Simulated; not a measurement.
**Run report: TiO, single-point calculation**

The run: single-point calculation of TiO (P1, 10 atoms in the cell). Method and program: DFT PBE, scalar-relativistic, plane waves, PAW, no spin polarisation.

The structure derives from an entry of the Crystallography Open Database. Figures and captions count atoms from 1; the log counts them from 0 in places.

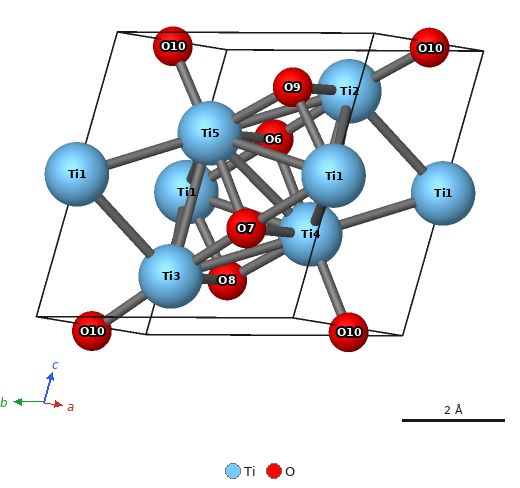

Fig. 1: The input geometry (ball-and-stick view of the cell of the calculation, seen at an oblique angle; atoms are numbered from 1 in the order of the input).

**Input**
```yaml
crystal:
  lattice:
    - [0.0, -4.142, 0.0]
    - [-4.67, 2.071, 0.0]
    - [1.7635559969, 0.0, -5.5830901162]
  atoms:
    - { symbol: Ti, position: [0.0, 0.0, 0.5] }
    - { symbol: Ti, position: [0.664, 0.328, 0.836] }
    - { symbol: Ti, position: [0.336, 0.672, 0.164] }
    - { symbol: Ti, position: [0.66, 0.32, 0.3334] }
    - { symbol: Ti, position: [0.34, 0.68, 0.6666] }
    - { symbol: O, position: [0.819, 0.638, 0.676] }
    - { symbol: O, position: [0.181, 0.362, 0.324] }
    - { symbol: O, position: [0.835, 0.67, 0.181] }
    - { symbol: O, position: [0.165, 0.33, 0.819] }
    - { symbol: O, position: [0.4719800209, -0.0213453044, -0.0206901194] }
basis:
  ecutwfc: 420
  fft_grid_basis: typed
kpoints:
  mp_grid: { grid: [8, 8, 6] }
hamiltonian:
  xc: pbe
scf:
  occupations: { method: gaussian, width: 0.05 }
output:
  forces: true
  stress: true
  eigenvalues: true
  bader: true
  write_density: true
  volumetric_format: npy
```

Hardware: 2 threads of Intel Xeon @ 2.50GHz (Skylake/Cascade Lake), 189 GiB of memory available, shared host.

Command:
```bash
dft run input.yaml --threads 2 --pin off --max-ram 4096MiB --backend cpu --events-out ev --progress --plain --runs-dir out
```

**What the program printed**
```
Engine: dft, x86_64-unknown-linux-gnu
Pseudopotentials: kind: paw
Pseudopotential: Ti, paw, valence charge 12, recommended cutoff 420 eV (normal), Ti.paw
Pseudopotential: O, paw, valence charge 6, recommended cutoff 420 eV (normal), O.paw
Functional definition: PBE
  parameter kappa = 0.804
  parameter beta = 0.06672455060314922
  exchange = pbe_x(kappa = kappa, mu = beta*pi^2/3)
  correlation = pbe_c(beta = beta)
Crystal: 10 atoms, lattice volume = 107.994 Å³
Basis set: ecut = 420 eV, 2097 PW (Γ), exchange–correlation on 60×72×80 points (8 copies of the dense FFT grid, shifted against one another)
Bands: 55, of which v1, the nominal top of the filled ones, is band 45 counted from 1 (44 counted from 0)
Symmetry: 1 space group operations
Space group: P1 (ITA 1), of the structure as read, at distance tolerance 4.8e-5 Å
k-points: 196 of 384 (time reversal used)
Non-local potential: Ti, projectors of the file, l = 0: 3, l = 1: 2, l = 2: 3, l = 3: 1
Non-local potential: O, projectors of the file, l = 0: 2, l = 1: 2, l = 2: 1
PAW form: soft (Blöchl's): semilocal exchange-correlation on the pseudo side does not see the compensation charge
PAW one-centre angular grid: Ti, 590 points (default); XC on 64 Gauss nodes
PAW one-centre angular grid: O, 110 points (default); XC on 64 Gauss nodes
Initial density: superposition of atomic densities (neutral atoms: chi_scale 0, normalization atom), corrected by the library's trained network
Initial wavefunctions: pseudopotential atomic-orbital guess
Functional: x = pbe(κ = 0.804, μ = 0.2195149727645171), c = pbe(β = 0.06672455060314922)
SCF iter   1: F=—  HF=-15347.720209 eV  |F-HF|=—  |Δ(HF+E_count)|=         —  Δρ=1.26e-2  dr2=3.14e-1  ethr=1.77e-3  ⟨swp⟩=5.1  Hψ=40990  notcnv=0  defer=11
preconditioner: auto → LDOS  [metal: Δε(μ)=0.006 eV  Ē_g=9.466 eV  σ=0.050 eV  W_gap=0.07  n_scr=36 (ndim 8)  ℏωp=25.3 eV  f_vac=0.021  D(μ)=4.16/eV (n_scr^D=36)  β→1.0]
SCF iter   2: F=—  HF=-15347.718810 eV  |F-HF|=—  |Δ(HF+E_count)|=   1.40e-3  Δρ=1.14e-2  dr2=2.85e-1  ethr=3.48e-4  ⟨swp⟩=2.6  Hψ=17304  notcnv=0  defer=783
SCF iter   3: F=—  HF=-15347.693577 eV  |F-HF|=—  |Δ(HF+E_count)|=   2.52e-2  Δρ=1.21e-3  dr2=2.27e-3  ethr=3.16e-4  ⟨swp⟩=2.3  Hψ=12259  notcnv=0  defer=783
SCF iter   4: F=—  HF=-15347.693494 eV  |F-HF|=—  |Δ(HF+E_count)|=   8.31e-5  Δρ=3.28e-4  dr2=1.13e-4  ethr=2.53e-6  ⟨swp⟩=2.0  Hψ=14003  notcnv=0  defer=783
SCF iter   5: F=—  HF=-15347.693488 eV  |F-HF|=—  |Δ(HF+E_count)|=   6.54e-6  Δρ=6.83e-5  dr2=3.57e-6  ethr=1.26e-7  ⟨swp⟩=2.0  Hψ=13943  notcnv=0  defer=783
SCF iter   6: F=—  HF=-15347.693508 eV  |F-HF|=—  |Δ(HF+E_count)|=   2.06e-5  Δρ=2.22e-5  dr2=4.12e-7  ethr=3.96e-9  ⟨swp⟩=2.1  Hψ=15919  notcnv=0  defer=783
SCF iter   7: F=-15347.693508 eV  HF=-15347.693508 eV  |F-HF|=1.40e-9  |Δ(HF+E_count)|=   2.34e-8  Δρ=4.61e-6  dr2=1.28e-8  ethr=1.11e-10  ⟨swp⟩=13.0  Hψ=47217  notcnv=0
SCF 1 converged in 7 iterations: F = -15347.693508 eV  dr2 = 1.28e-8
  greatest PAW one-centre occupation: 0.999 electrons in one spin orbital (limit 2), on the Ti atom at site 2 (counted from 0), in its partial waves of l = 0
SCF converged after 7 iterations
Free energy (F): -15347.693508 eV
Harris-Foulkes:  -15347.693508 eV  (|F-HF|=1.40e-9)
Internal energy: -15347.687519 eV  (E = F + TS)
E sigma→0 (E₀):  -15347.690513 eV
Entropy (-TS):   -0.005990 eV (-0.599 meV/atom)
Fermi energy:    14.639422 eV
--- Per-component energies (eV) ---
  E_band       = -683.010324
  E_kinetic    = 2254.225796
  E_local      = -5461.919792  (includes V_loc(G=0)·N_el)
  E_nonlocal   = 277.938322
  E_hartree    = 2184.561153
  E_xc         = -862.711823
  E_vxc        = -1089.678884  (∫ρ·V_xc dr)
  E_paw        = -6028.850082  (= ΣΔE_a)
  E_vpaw       = -1032.710152  (= ΣTr[D̂ρ^β])
  E_aug_tail   = 0.012825  (compensation charges beyond the density's cutoff)
  E_ewald      = -7710.943918
  E_smearing   = -0.005990  (= −TS)
  E_closure    = 0.000000  (closes the sum)
  Σ components = -15347.693508   (vs F -15347.693508, Δ=0.00e0)
--- Forces (eV/Å), atoms counted from 1 ---
  atom   1  Ti     0.06151553     0.07087269     0.14881518
  atom   2  Ti     1.11743679     0.04444493    -0.12834074
  atom   3  Ti    -0.95194321     0.03683907     0.34011408
  atom   4  Ti     1.07889411     0.08367611     0.59549336
  atom   5  Ti    -0.52948578     0.03222548     0.21452105
  atom   6  O     -1.70661743     0.04614951     1.06675403
  atom   7  O      1.88139472     0.02087147    -0.80465205
  atom   8  O      0.13865887     0.02149625     0.78950908
  atom   9  O     -0.09187866     0.02404571    -0.70720585
  atom  10  O     -0.99795587    -0.38061892    -1.51505927
  max |Σ_I F_I| component: 5.11e-5 eV/Å
--- Stress (GPa, compression-positive) ---
        2.625130      -0.025630      -1.070942
       -0.025630       4.423526      -0.035323
       -1.070941      -0.035323       1.657833
  P = ⅓ Tr σ = 2.9022 GPa (29.022 kbar)
--- Band table (eV; the first three rows and the last of 196) ---
  k-point 0: bands = ["-43.1172", "-43.0599", "-42.9412", "-42.8954", "-42.4917", "-19.7834", "-19.7064", "-19.6239", "-19.4528", "-19.4185", "-19.3613", "-19.3495", "-19.3270", "-19.2747", "-19.2511", "-19.0663", "-18.9544", "-18.9362", "-18.8431", "-18.3918", "-6.6311", "-5.9470", "-5.9033", "-5.7641", "-4.8030", "6.9045", "7.2782", "7.3229", "7.4366", "7.5270", "7.9716", "8.0761", "8.1981", "8.7433", "8.8043", "8.8926", "9.2311", "9.8415", "10.0310", "10.3278", "11.7537", "12.4361", "14.1055", "14.1651", "14.3760", "14.4905", "14.8227", "15.4077", "15.5907", "15.7502", "15.7916", "16.0161", "16.2758", "16.5137", "16.6714"]
  k-point 1: bands = ["-43.1144", "-43.0616", "-42.9428", "-42.8949", "-42.4917", "-19.7625", "-19.6928", "-19.6197", "-19.4705", "-19.4056", "-19.3813", "-19.3323", "-19.3260", "-19.2799", "-19.2460", "-19.0724", "-18.9691", "-18.9519", "-18.8429", "-18.3920", "-6.5777", "-5.9685", "-5.9127", "-5.7621", "-4.8314", "6.9905", "7.3191", "7.4003", "7.4560", "7.6189", "7.9605", "8.0990", "8.1372", "8.6301", "8.7820", "8.9901", "9.1485", "9.7474", "9.8492", "10.2311", "11.8787", "12.5981", "14.1149", "14.1587", "14.3264", "14.5981", "14.8773", "15.3986", "15.4533", "15.6891", "15.8197", "16.1648", "16.2389", "16.3745", "16.5773"]
  k-point 2: bands = ["-43.1082", "-43.0659", "-42.9458", "-42.8941", "-42.4916", "-19.7129", "-19.6648", "-19.6099", "-19.4958", "-19.4152", "-19.3907", "-19.3253", "-19.3208", "-19.2788", "-19.2302", "-19.0912", "-18.9972", "-18.9875", "-18.8416", "-18.3925", "-6.4379", "-6.0574", "-5.9269", "-5.7484", "-4.8893", "7.2047", "7.4144", "7.5009", "7.5976", "7.7299", "8.0051", "8.0322", "8.1623", "8.4004", "8.7425", "8.9556", "9.1932", "9.3689", "9.6474", "10.0203", "12.0613", "12.9600", "14.0422", "14.2123", "14.2352", "14.8468", "14.9033", "15.3826", "15.4319", "15.5685", "15.8868", "15.9154", "16.2804", "16.3667", "16.4912"]
  k-point 195: bands = ["-43.0829", "-43.0765", "-42.9443", "-42.9031", "-42.4962", "-19.7541", "-19.6977", "-19.6838", "-19.6351", "-19.5319", "-19.4394", "-19.3065", "-19.2465", "-19.1932", "-19.1258", "-19.0468", "-19.0092", "-18.9761", "-18.9147", "-18.3761", "-5.7568", "-5.6903", "-5.6395", "-5.4810", "-4.9667", "6.6574", "6.7233", "6.7374", "6.7661", "7.0417", "7.2135", "7.7862", "7.8386", "7.9841", "8.1305", "8.3522", "8.4756", "8.9483", "9.2179", "10.4173", "13.1421", "13.5889", "13.9165", "14.1928", "15.2463", "15.3458", "15.6966", "15.7733", "15.8280", "15.8939", "16.0593", "16.2614", "16.2915", "16.3307", "16.4387"]
--- Bader charges: 10 sites ---
  site symbol  charge [e]  shift [e]
     0     Ti      0.9833     0.0002
     1     Ti      1.4887     0.0010
     2     Ti      1.4826     0.0010
     3     Ti      1.3709     0.0001
     4     Ti      1.4488     0.0010
     5      O     -1.3640     0.0007
     6      O     -1.3754     0.0007
     7      O     -1.3697     0.0004
     8      O     -1.3629     0.0004
     9      O     -1.3023     0.0011
  estimated error of the sums over rays = 6.8e-4 e
```

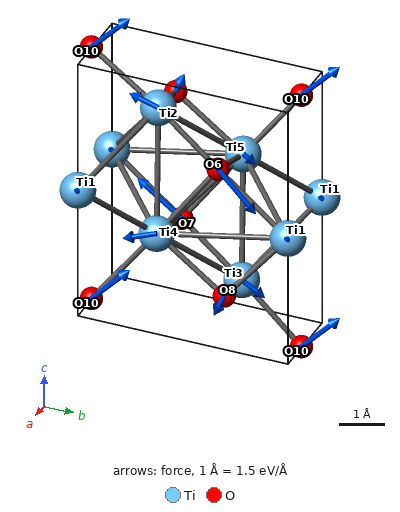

Fig. 2: Forces on the atoms as blue arrows (ball-and-stick view of the cell of the calculation, seen slightly off an axis; atoms are numbered from 1 in the order of the input). The largest act on O7 (2.05 eV/Å); O6 (2.01 eV/Å); O10 (1.85 eV/Å); Ti4 (1.24 eV/Å), among others. The geometry is not a stationary point of this energy.

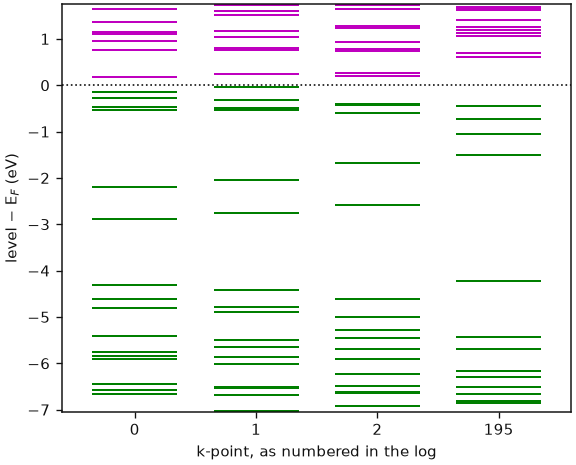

Fig. 3: Kohn–Sham levels near the Fermi level (dotted) at the few k-points that the log prints; levels within 0.02 eV of each other stand side by side. The system is metallic on the full mesh.

**Results in brief**

| quantity | value |
| --- | --- |
| outcome | converged |
| space group (tolerance 0.01 Å) | P1 (1) |
| electrons treated | 90 |
| free energy | −15347.6935 eV |
| Fermi energy | 14.639 eV |
| gap on the k-point mesh | none (metallic) |
| pressure | 2.90 GPa |
| largest force (length of the vector) | 2.046 eV/Å |
| wall time | 3.4 min (CPU time 6.6 min) |
| peak memory | 0.99 GiB |
